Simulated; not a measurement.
## KF (Fm-3m): F_i (8-fold void), q = 0

How does the lattice of KF (Fm-3m) respond to F_i (8-fold void) at charge 0, and which states lie at the filling edge? The model is a cell of 54 host atoms with 1 F put in.

Calculated with an electronic-structure code; plane-wave PAW DFT, PBEsol and HSE06; relaxation and single points of a defect supercell.

## 1. Starting point

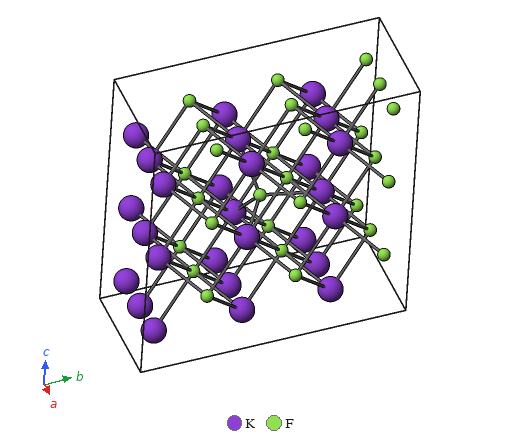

The cell as given, slightly off an axis (potassium purple, fluorine green). Bonds to atoms that aren't drawn are left out.

The cell holds 55 atoms: 27 K and 28 F. Cell: a = 11.262 Å, b = 11.262 Å, c = 11.262 Å, α = 60.0°, β = 60.0°, γ = 60.0°. It derives from KF (space group Fm-3m). Nearest the centre at fractional (0.750, 0.750, 0.083): F55 at 0.00 Å, F54 at 2.30 Å, K49 at 2.30 Å, F32 at 2.30 Å, F44 at 2.30 Å, K13 at 2.30 Å, K37 at 2.30 Å, K51 at 2.30 Å.

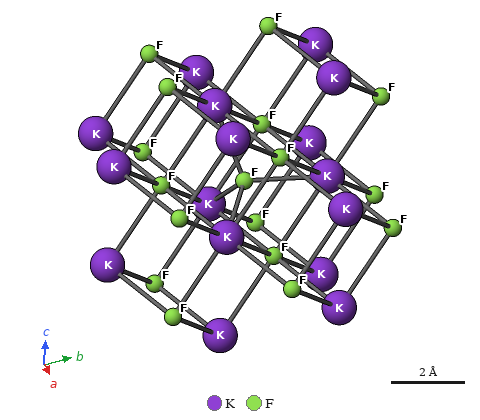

The atoms within 5 Å of the centre.

Coordinates:

```xyz
55
Lattice="0.0000 7.9632 7.9632 7.9632 0.0000 7.9632 7.9632 7.9632 0.0000" Properties=species:S:1:pos:R:3 pbc="T T T"
K     0.0000    0.0000    0.0000
F     2.6544    2.6544    2.6544
K     2.6544    2.6544    0.0000
F     5.3088    5.3088    2.6544
K     5.3088    5.3088    0.0000
F     7.9632    7.9632    2.6544
K     2.6544    0.0000    2.6544
F     5.3088    2.6544    5.3088
K     5.3088    2.6544    2.6544
F     7.9632    5.3088    5.3088
K     7.9632    5.3088    2.6544
F    10.6177    7.9632    5.3088
K     5.3088    0.0000    5.3088
F     7.9632    2.6544    7.9632
K     7.9632    2.6544    5.3088
F    10.6177    5.3088    7.9632
K    10.6177    5.3088    5.3088
F    13.2721    7.9632    7.9632
K     0.0000    2.6544    2.6544
F     2.6544    5.3088    5.3088
K     2.6544    5.3088    2.6544
F     5.3088    7.9632    5.3088
K     5.3088    7.9632    2.6544
F     7.9632   10.6177    5.3088
K     2.6544    2.6544    5.3088
F     5.3088    5.3088    7.9632
K     5.3088    5.3088    5.3088
F     7.9632    7.9632    7.9632
K     7.9632    7.9632    5.3088
F    10.6177   10.6177    7.9632
K     5.3088    2.6544    7.9632
F     7.9632    5.3088   10.6177
K     7.9632    5.3088    7.9632
F    10.6177    7.9632   10.6177
K    10.6177    7.9632    7.9632
F    13.2721   10.6177   10.6177
K     0.0000    5.3088    5.3088
F     2.6544    7.9632    7.9632
K     2.6544    7.9632    5.3088
F     5.3088   10.6177    7.9632
K     5.3088   10.6177    5.3088
F     7.9632   13.2721    7.9632
K     2.6544    5.3088    7.9632
F     5.3088    7.9632   10.6177
K     5.3088    7.9632    7.9632
F     7.9632   10.6177   10.6177
K     7.9632   10.6177    7.9632
F    10.6177   13.2721   10.6177
K     5.3088    5.3088   10.6177
F     7.9632    7.9632   13.2721
K     7.9632    7.9632   10.6177
F    10.6177   10.6177   13.2721
K    10.6177   10.6177   10.6177
F    13.2721   13.2721   13.2721
F     6.6360    6.6360   11.9449
```

The host's dielectric constants go in as inputs: 2.02 for the electrons alone, 6.21 with the ions, from a response run on this crystal (DFPT, PBEsol) at that run's own cell.

The cell's shortest repeat is 11.3 Å.

Spin is on, and the cell's moment is fixed at 1 μB.

## 2. Relaxation, PBEsol

Each atom starts 0.05 Å or so off its site in a random direction: a symmetric start keeps its symmetry, and would miss off-centre moves and Jahn–Teller distortions. Forces are taken at one point at (¼, ¼, ¼). The electron count is odd, so at least one spin is unpaired; this run locks the moment at 1 μB.

Input file q0_M1.relax/input.yaml:

```yaml
crystal:
  lattice:
    - [0.0, 2.6544134, 2.6544134]
    - [2.6544134, 0.0, 2.6544134]
    - [2.6544134, 2.6544134, 0.0]
  atoms:
    - { symbol: K, position: [0.0, 0.0, 0.0] }
    - { symbol: F, position: [0.5, 0.5, 0.5] }
  supercell: [3, 3, 3]
  defects: [{ interstitial: { symbol: F, position: [0.75, 0.75, 0.083333] } }]
basis:
  ecutwfc: 420
  xc_grid: 2
hamiltonian:
  xc: pbesol
  pseudopotentials: { kind: paw, paw: { folder: soft_1 }, xc_functional: pbe }
kpoints:
  mp_grid: { grid: [1, 1, 1], shift: [0.25, 0.25, 0.25] }
magnetization:
  spin_polarized: true
  initial_magnetization: 1
  spin_locking: { lock_magnetization: hard }
scf:
  occupations: { method: fixed }
  max_iter: 60
output:
  forces: true
  charged_corrections:
    epsilon: 2.02
    static_epsilon: 6.21
    defect_position: [0.75, 0.75, 0.083333]
relax:
  f_tol: 0.02
  max_steps: 60
  random_displacement: { amplitude: 0.05, seed: 999 }
checkpoint:
  write: "../q0_M1.relax.run"
  compress: false
  write_wavefunctions: true
  write_every: 100000
```

On the command line:

```console
> dft run input.yaml --threads 4 --pin off --max-ram 14131MiB --backend cpu --events-out ev --progress --plain --runs-dir out
```

Numbers of over 12 decimals in the logs are rounded to 6 here.

What it wrote:

```text
[... repeated set-up lines and file paths are left out, and long positions are rounded to six places ...]
Engine: dft, aarch64-unknown-linux-gnu
Pseudopotentials: kind: paw
Pseudopotential: K, paw, valence charge 9, recommended cutoff 420 eV (normal), soft_1/K.paw
Pseudopotential: F, paw, valence charge 7, recommended cutoff 420 eV (normal), soft_1/F.paw
Functional definition: PBEsol
  exchange = pbesol_x
  correlation = pbesol_c
Crystal: 55 atoms, lattice volume = 1009.949 Å³
Basis set: ecut = 420 eV, 19795 PW (Γ), exchange–correlation on 160×160×160 points (8 copies of the dense FFT grid, shifted against one another)
Bands: 275, of which v1, the nominal top of the filled ones, is band 220 counted from 1 (219 counted from 0)
Symmetry: 1 space group operations
k-points: 1
Non-local potential: K, projectors of the file, l = 0: 3, l = 1: 2, l = 2: 2
Non-local potential: F, projectors of the file, l = 0: 2, l = 1: 2, l = 2: 1
PAW form: soft (Blöchl's): semilocal exchange-correlation on the pseudo side does not see the compensation charge
PAW frozen core: K, regenerated for the run's functional, and the local potential with it (the file was generated under x = pbe(κ = 0.804, μ = 0.219515), c = pbe(β = 0.066725))
PAW frozen core: F, regenerated for the run's functional, and the local potential with it (the file was generated under x = pbe(κ = 0.804, μ = 0.219515), c = pbe(β = 0.066725))
PAW one-centre angular grid: K, 110 points (default); XC on 64 Gauss nodes
PAW one-centre angular grid: F, 110 points (default); XC on 64 Gauss nodes
Initial density: superposition of atomic densities (chi_scale 0.1, normalization cell, long waves kept (reshape's long-wave potential 0.40 eV rms))
Starting moments: Σ|m| = 1 μB on 55 of 55 sites
Initial wavefunctions: pseudopotential atomic-orbital guess
Functional: x = pbesol(κ = 0.804, μ = 0.123457), c = pbesol(β = 0.046)
SCF iter   1: F=—  HF=-63507.482512 eV  |F-HF|=—  |Δ(HF+E_count)|=         —  Δρ=1.13e-1 (↑1.09e-1 ↓1.13e-1)  dr2=4.81e2  dr2_m=6.09e-1  M=1.000 μB ∫|m|=1.063 μB  β_m=0.30  ethr=3.10e-3  ⟨swp⟩=6.0  Hψ=1608  notcnv=0  defer=106
preconditioner: auto → Resta (q_TF=auto, 2.375 Å⁻¹)  ε∞=3.3  [insulator: Δε(μ)=0.083 eV  Ē_g=14.987 eV  n_scr=258 (ndim 8)  ℏωp=22.9 eV  f_vac=0.000  ε∞_Penn≈3.3]
spin=Collinear: Resta preconditioning applied to the charge; magnetization (m = ρ↑ − ρ↓) channel mixes plain (no charge-response kernel on spin).
SCF iter   2: F=—  HF=-63420.549839 eV  |F-HF|=—  |Δ(HF+E_count)|=    8.69e1  Δρ=3.41e-2 (↑2.56e-2 ↓3.41e-2)  dr2=3.54e1  dr2_m=1.09e0  M=1.000 μB ∫|m|=1.069 μB  β_m=0.31  ethr=3.10e-3  ⟨swp⟩=3.0  Hψ=1217  notcnv=0  defer=105
SCF iter   3: F=—  HF=-63414.660390 eV  |F-HF|=—  |Δ(HF+E_count)|=    5.89e0  Δρ=2.27e-2 (↑1.51e-2 ↓2.27e-2)  dr2=1.31e1  dr2_m=7.63e-1  M=1.000 μB ∫|m|=1.099 μB  β_m=0.38  ethr=3.10e-3  ⟨swp⟩=2.5  Hψ=983  notcnv=0  defer=102
SCF iter   4: F=—  HF=-63412.735844 eV  |F-HF|=—  |Δ(HF+E_count)|=    1.92e0  Δρ=2.00e-2 (↑9.48e-3 ↓2.00e-2)  dr2=6.53e0  dr2_m=7.10e-1  M=1.000 μB ∫|m|=1.107 μB  β_m=0.46  ethr=3.00e-3  ⟨swp⟩=2.0  Hψ=961  notcnv=0  defer=107
SCF iter   5: F=—  HF=-63412.307537 eV  |F-HF|=—  |Δ(HF+E_count)|=   4.28e-1  Δρ=2.03e-2 (↑6.97e-3 ↓2.03e-2)  dr2=5.30e0  dr2_m=6.35e-1  M=1.000 μB ∫|m|=1.107 μB  β_m=0.42  ethr=1.49e-3  ⟨swp⟩=2.5  Hψ=980  notcnv=0  defer=105
SCF iter   6: F=—  HF=-63412.030349 eV  |F-HF|=—  |Δ(HF+E_count)|=   2.77e-1  Δρ=1.70e-2 (↑3.10e-3 ↓1.70e-2)  dr2=2.50e0  dr2_m=6.44e-1  M=1.000 μB ∫|m|=1.112 μB  β_m=0.43  ethr=1.21e-3  ⟨swp⟩=2.0  Hψ=841  notcnv=0  defer=107
SCF iter   7: F=—  HF=-63412.064689 eV  |F-HF|=—  |Δ(HF+E_count)|=   3.43e-2  Δρ=1.52e-2 (↑3.37e-3 ↓1.52e-2)  dr2=2.03e0  dr2_m=4.38e-1  M=1.000 μB ∫|m|=1.108 μB  β_m=0.34  ethr=5.70e-4  ⟨swp⟩=2.0  Hψ=977  notcnv=0  defer=107
SCF iter   8: F=—  HF=-63411.970876 eV  |F-HF|=—  |Δ(HF+E_count)|=   9.38e-2  Δρ=1.15e-2 (↑1.84e-3 ↓1.15e-2)  dr2=7.14e-1  dr2_m=3.06e-1  M=1.000 μB ∫|m|=1.105 μB  β_m=0.49  ethr=4.61e-4  ⟨swp⟩=2.0  Hψ=620  notcnv=0  defer=107
SCF iter   9: F=—  HF=-63412.024991 eV  |F-HF|=—  |Δ(HF+E_count)|=   5.41e-2  Δρ=1.08e-2 (↑1.09e-3 ↓1.08e-2)  dr2=7.84e-1  dr2_m=2.64e-1  M=1.000 μB ∫|m|=1.091 μB  β_m=0.46  ethr=1.63e-4  ⟨swp⟩=2.0  Hψ=868  notcnv=0  defer=107
SCF iter  10: F=—  HF=-63412.112291 eV  |F-HF|=—  |Δ(HF+E_count)|=   8.73e-2  Δρ=1.83e-2 (↑5.01e-4 ↓1.83e-2)  dr2=2.25e0  dr2_m=7.67e-1  M=1.000 μB ∫|m|=1.132 μB  β_m=0.36  ethr=1.63e-4  ⟨swp⟩=2.5  Hψ=732  notcnv=0  defer=107  recentre
SCF iter  11: F=—  HF=-63412.031429 eV  |F-HF|=—  |Δ(HF+E_count)|=   8.09e-2  Δρ=1.21e-2 (↑4.93e-4 ↓1.21e-2)  dr2=8.51e-1  dr2_m=3.35e-1  M=1.000 μB ∫|m|=1.096 μB  β_m=0.37  ethr=1.63e-4  ⟨swp⟩=2.0  Hψ=784  notcnv=0  defer=107
SCF iter  12: F=—  HF=-63412.032651 eV  |F-HF|=—  |Δ(HF+E_count)|=   1.22e-3  Δρ=7.09e-3 (↑4.64e-4 ↓7.09e-3)  dr2=3.16e-1  dr2_m=1.13e-1  M=1.000 μB ∫|m|=1.093 μB  β_m=0.32  ethr=1.63e-4  ⟨swp⟩=1.0  Hψ=454  notcnv=0  defer=96
SCF iter  13: F=—  HF=-63412.051391 eV  |F-HF|=—  |Δ(HF+E_count)|=   1.87e-2  Δρ=1.83e-2 (↑3.18e-4 ↓1.83e-2)  dr2=2.33e0  dr2_m=7.76e-1  M=1.000 μB ∫|m|=1.120 μB  β_m=0.32  ethr=7.21e-5  ⟨swp⟩=1.5  Hψ=455  notcnv=0  defer=106  recentre
SCF iter  14: F=—  HF=-63412.034553 eV  |F-HF|=—  |Δ(HF+E_count)|=   1.68e-2  Δρ=8.73e-3 (↑3.36e-4 ↓8.73e-3)  dr2=4.17e-1  dr2_m=1.75e-1  M=1.000 μB ∫|m|=1.086 μB  β_m=0.10  ethr=7.21e-5  ⟨swp⟩=1.5  Hψ=455  notcnv=0  defer=102
SCF iter  15: F=—  HF=-63412.034137 eV  |F-HF|=—  |Δ(HF+E_count)|=   4.16e-4  Δρ=5.88e-3 (↑3.31e-4 ↓5.88e-3)  dr2=1.10e-1  dr2_m=8.06e-2  M=1.000 μB ∫|m|=1.080 μB  β_m=0.70  ethr=7.21e-5  ⟨swp⟩=1.0  Hψ=521  notcnv=0  defer=100
SCF iter  16: F=—  HF=-63412.062813 eV  |F-HF|=—  |Δ(HF+E_count)|=   2.87e-2  Δρ=1.48e-2 (↑5.51e-4 ↓1.48e-2)  dr2=1.28e0  dr2_m=4.91e-1  M=1.000 μB ∫|m|=1.103 μB  β_m=0.44  ethr=2.50e-5  ⟨swp⟩=2.0  Hψ=734  notcnv=0  defer=107  recentre
SCF iter  17: F=—  HF=-63412.037405 eV  |F-HF|=—  |Δ(HF+E_count)|=   2.54e-2  Δρ=6.50e-3 (↑2.22e-4 ↓6.50e-3)  dr2=1.18e-1  dr2_m=9.85e-2  M=1.000 μB ∫|m|=1.080 μB  β_m=0.70  ethr=2.50e-5  ⟨swp⟩=2.0  Hψ=909  notcnv=0  defer=107
SCF iter  18: F=—  HF=-63412.045665 eV  |F-HF|=—  |Δ(HF+E_count)|=   8.26e-3  Δρ=6.45e-3 (↑2.31e-4 ↓6.45e-3)  dr2=2.43e-1  dr2_m=9.44e-2  M=1.000 μB ∫|m|=1.089 μB  β_m=0.79  ethr=2.50e-5  ⟨swp⟩=2.0  Hψ=718  notcnv=0  defer=107
SCF iter  19: F=—  HF=-63412.046339 eV  |F-HF|=—  |Δ(HF+E_count)|=   6.74e-4  Δρ=6.15e-3 (↑3.10e-4 ↓6.15e-3)  dr2=1.46e-1  dr2_m=8.65e-2  M=1.000 μB ∫|m|=1.083 μB  β_m=0.51  ethr=2.50e-5  ⟨swp⟩=2.0  Hψ=734  notcnv=0  defer=107
[...]
relax step   2: F+E_penalty+E_count = -63412.68885464 eV  Δ(F+E_penalty+E_count) = -6.383e-1 eV  max|allowed force component| = 2.749e-1 eV/Å  Δτ_max = 0.1947 Å  (23 SCF iters, dr2 threshold 3.55e-5 eV, accepted)
relax step   3: F+E_penalty+E_count = -63412.91032739 eV  Δ(F+E_penalty+E_count) = -2.215e-1 eV  max|allowed force component| = 3.211e-1 eV/Å  Δτ_max = 0.2000 Å  (12 SCF iters, dr2 threshold 4.72e-6 eV, accepted)
relax step   4: F+E_penalty+E_count = -63412.97049978 eV  Δ(F+E_penalty+E_count) = -6.017e-2 eV  max|allowed force component| = 1.400e-1 eV/Å  Δτ_max = 0.1946 Å  (9 SCF iters, dr2 threshold 1.37e-5 eV, accepted)
relax step   5: F+E_penalty+E_count = -63413.04445856 eV  Δ(F+E_penalty+E_count) = -7.396e-2 eV  max|allowed force component| = 5.466e-2 eV/Å  Δτ_max = 0.2000 Å  (9 SCF iters, dr2 threshold 3.73e-6 eV, accepted)
relax step   6: F+E_penalty+E_count = -63413.06438348 eV  Δ(F+E_penalty+E_count) = -1.992e-2 eV  max|allowed force component| = 6.103e-2 eV/Å  Δτ_max = 0.2000 Å  (10 SCF iters, dr2 threshold 4.55e-7 eV, accepted)
relax step   7: F+E_penalty+E_count = -63413.06616927 eV  Δ(F+E_penalty+E_count) = -1.786e-3 eV  max|allowed force component| = 9.813e-2 eV/Å  Δτ_max = 0.1965 Å  (10 SCF iters, dr2 threshold 5.67e-7 eV, accepted)
relax step   8: F+E_penalty+E_count = -63413.06160980 eV  Δ(F+E_penalty+E_count) = +4.559e-3 eV  max|allowed force component| = 1.294e-1 eV/Å  Δτ_max = 0.2000 Å  (9 SCF iters, dr2 threshold 9.63e-6 eV, rejected (line search))
relax step   9: F+E_penalty+E_count = -63413.07476936 eV  Δ(F+E_penalty+E_count) = -8.600e-3 eV  max|allowed force component| = 9.909e-3 eV/Å  Δτ_max = 0.0710 Å  (11 SCF iters, accepted)
SCF iter   1: F=—  HF=-63413.073794 eV  |F-HF|=—  |Δ(HF+E_count)|=         —  Δρ=1.18e-3 (↑3.70e-4 ↓1.18e-3)  dr2=7.38e-3  dr2_m=3.85e-3  M=1.000 μB ∫|m|=1.104 μB  β_m=0.30  ethr=2.84e-5  ⟨swp⟩=4.0  Hψ=1143  notcnv=0  defer=107
SCF iter   2: F=—  HF=-63413.073222 eV  |F-HF|=—  |Δ(HF+E_count)|=   5.72e-4  Δρ=8.06e-4 (↑2.65e-4 ↓8.06e-4)  dr2=2.97e-3  dr2_m=2.00e-3  M=1.000 μB ∫|m|=1.104 μB  β_m=0.59  ethr=1.68e-6  ⟨swp⟩=2.0  Hψ=863  notcnv=0  defer=107
SCF iter   3: F=—  HF=-63413.073465 eV  |F-HF|=—  |Δ(HF+E_count)|=   2.43e-4  Δρ=3.08e-4 (↑1.23e-4 ↓3.08e-4)  dr2=1.08e-3  dr2_m=1.65e-4  M=1.000 μB ∫|m|=1.104 μB  β_m=0.48  ethr=6.77e-7  ⟨swp⟩=2.0  Hψ=838  notcnv=0  defer=101
SCF iter   4: F=—  HF=-63413.073313 eV  |F-HF|=—  |Δ(HF+E_count)|=   1.52e-4  Δρ=6.07e-5 (↑6.07e-5 ↓5.97e-5)  dr2=3.34e-5  dr2_m=1.64e-5  M=1.000 μB ∫|m|=1.104 μB  β_m=0.57  ethr=2.46e-7  ⟨swp⟩=2.0  Hψ=836  notcnv=0  defer=100
SCF iter   5: F=—  HF=-63413.074830 eV  |F-HF|=—  |Δ(HF+E_count)|=   1.52e-3  Δρ=5.98e-5 (↑2.30e-5 ↓5.98e-5)  dr2=4.65e-5  dr2_m=5.79e-6  M=1.000 μB ∫|m|=1.104 μB  β_m=0.57  ethr=7.61e-9  ⟨swp⟩=2.0  Hψ=833  notcnv=0  defer=100
SCF iter   6: F=—  HF=-63413.074824 eV  |F-HF|=—  |Δ(HF+E_count)|=   5.57e-6  Δρ=6.84e-6 (↑6.84e-6 ↓6.07e-6)  dr2=8.22e-7  dr2_m=7.06e-8  M=1.000 μB ∫|m|=1.104 μB  β_m=0.61  ethr=7.61e-9  ⟨swp⟩=2.0  Hψ=802  notcnv=0  defer=100
SCF iter   7: F=—  HF=-63413.074824 eV  |F-HF|=—  |Δ(HF+E_count)|=   5.60e-8  Δρ=2.11e-6 (↑2.10e-6 ↓2.11e-6)  dr2=1.39e-7  dr2_m=2.19e-9  M=1.000 μB ∫|m|=1.104 μB  β_m=0.60  ethr=1.87e-10  ⟨swp⟩=2.0  Hψ=835  notcnv=0  defer=100
SCF iter   8: F=-63413.074824 eV  HF=-63413.074824 eV  |F-HF|=1.75e-8  |Δ(HF+E_count)|=   3.06e-8  Δρ=8.33e-7 (↑8.01e-7 ↓8.33e-7)  dr2=2.53e-8  dr2_m=3.78e-10  M=1.000 μB ∫|m|=1.104 μB  ethr=2.28e-11  ⟨swp⟩=3.0  Hψ=1382  notcnv=0
SCF 10 converged in 8 iterations: F = -63413.074824 eV  dr2 = 2.53e-8
relax step  10: F+E_penalty+E_count = -63413.07482413 eV  Δ(F+E_penalty+E_count) = -5.477e-5 eV  max|allowed force component| = 8.869e-3 eV/Å  Δτ_max = 0.0205 Å  (8 SCF iters, accepted)
NSCF: frozen V_eff on 1 k-points
the band table was solved once a step of the walk had ended and its energy, with any forces and stress, was formed, with the checks that follow a solve (2397 applications of the Hamiltonian). They found nothing against the state; [...]
SCF converged after 8 iterations
Stability checked in part: among states of this total moment the steps that led to this state did not find it unstable. No probe was made; neither looks for a lower state of another moment (fixed_total_moment; see scf.lower_state_search)
Magnetization: 1.0000 μB (220.0000 up, 219.0000 down)
Absolute magnetization: 1.1060 μB (∫|ρ↑−ρ↓|, with the PAW one-centre terms)
Spin contamination: 0.0023 ħ² per cell (⟨S²⟩ above its minimum at these occupations)
Per-site moments (μB) at R_I (Å): [(-1.4862202053092252e-6, 1.079983), (0.00862451, 1.089091), (-2.462040326175756e-5, 1.089834), [... 52 left out ...]
Free energy (F): -63413.074824 eV
Harris-Foulkes:  -63413.074824 eV  (|F-HF|=1.75e-8)
Internal energy: -63413.074824 eV  (E = F + TS)
E sigma→0 (E₀):  -63413.074824 eV
Fermi energy:    1.551266 (↑ 1.551266, ↓ 1.547725) eV
--- Per-component energies (eV) ---
  E_band       = -3343.991192
  E_kinetic    = 12433.644314
  E_local      = -30366.352333  (includes V_loc(G=0)·N_el)
  E_nonlocal   = 2812.932136
  E_hartree    = 10910.097336
  E_xc         = -5766.727476
  E_vxc        = -7215.241784  (∫ρ·V_xc dr)
  E_paw        = -26113.297921  (= ΣΔE_a)
  E_vpaw       = -2829.186935  (= ΣTr[D̂ρ^β])
  E_aug_tail   = 0.019381  (compensation charges beyond the density's cutoff)
  E_ewald      = -27327.491558
  E_core_change = 4.101297  (= ΣΔE_core)
  E_smearing   = -0.000000  (= −TS)
  E_closure    = -0.000000  (closes the sum)
  Σ components = -63413.074824   (vs F -63413.074824, Δ=0.00e0)
--- Forces (eV/Å), atoms counted from 1 ---
  atom   1  K      0.00282330     0.00257279     0.00283688
  atom   2  F     -0.00099953     0.00146006     0.00067050
  [... 10 atoms left out ...]
  atom  13  K      0.00236491     0.00629285     0.00222486
  [... 18 atoms left out ...]
  atom  32  F      0.00703769    -0.00886794    -0.00027123
  [... 4 atoms left out ...]
  atom  37  K     -0.00093461    -0.00006840     0.00261774
  [... 6 atoms left out ...]
  atom  44  F      0.00534160    -0.00314991     0.00222889
  [... 3 atoms left out ...]
  atom  48  F     -0.00076451     0.00117606     0.00045564
  atom  49  K     -0.00134412    -0.00164535    -0.00049858
  atom  50  F      0.00131510    -0.00218502    -0.00028429
  atom  51  K     -0.00875942    -0.00286806     0.00187261
  [... 2 atoms left out ...]
  atom  54  F      0.00175733     0.00250329    -0.00261125
  atom  55  F     -0.00875158     0.00804990    -0.00444718
  max |Σ_I F_I| component: 1.60e-4 eV/Å
--- Band table (eV) ---
  k-point 0 ↑: bands = ["-24.4270", "-24.3218", "-24.2881", "-24.2731", [... 267 left out ...] "12.1377", "12.1790", "12.3332", "12.3945"]
  k-point 0 ↓: bands = ["-24.4270", "-24.3215", "-24.2883", "-24.2731", [... 267 left out ...] "12.1425", "12.1847", "12.3346", "12.3990"]
--- Relaxed structure (10 steps of the walk, 9 accepted, 0 SCFs on fresh bases) ---
  F+E_penalty+E_count = -63413.07482413 eV   max|allowed force component| = 8.869e-3 eV/Å
  atoms:
    - { symbol: K, position: [-0.000363, -0.000731, 0.001033] }
    - { symbol: F, position: [0.169544, 0.165915, 0.164998] }
    [... 10 atoms left out ...]
    - { symbol: K, position: [-0.012160, 0.669639, 0.003814] }
    [... 18 atoms left out ...]
    - { symbol: F, position: [0.490663, 0.845189, 0.165022] }
    [... 4 atoms left out ...]
    - { symbol: K, position: [0.671874, -0.011971, 0.002893] }
    [... 6 atoms left out ...]
    - { symbol: F, position: [0.875396, 0.460247, 0.164861] }
    [... 3 atoms left out ...]
    - { symbol: F, position: [0.838944, 0.496022, 0.824211] }
    - { symbol: K, position: [0.659641, 0.672310, -0.037173] }
    - { symbol: F, position: [0.833983, 0.836444, 0.175079] }
    - { symbol: K, position: [0.659254, 0.672542, 0.371190] }
    [... 2 atoms left out ...]
    - { symbol: F, position: [0.833859, 0.836752, 0.819881] }
    - { symbol: F, position: [0.711806, 0.655130, 0.149508] }
```

It took 6.1 min on 4 threads of Arm Neoverse V1, shared host; peak memory 3 GiB; 24 min of CPU time.

[end of part 1 of 3]

[Logs are printed without paths, hosts, clocks, repeated set-up lines and the standing remarks that a program may print on its own settings, such as how far it seeks lower states.]

[Hosts, paths, dates, database ids (printed as entryN), source tags and the programs' standing remarks are cut or masked in the printed files.]

[A defect's name tells the site on which it was built; relaxed atoms can leave that site.]

[For some hosts the program warned that the k-mesh of the response run may be too coarse for force constants and the static dielectric constant; such warnings are not shown here.]
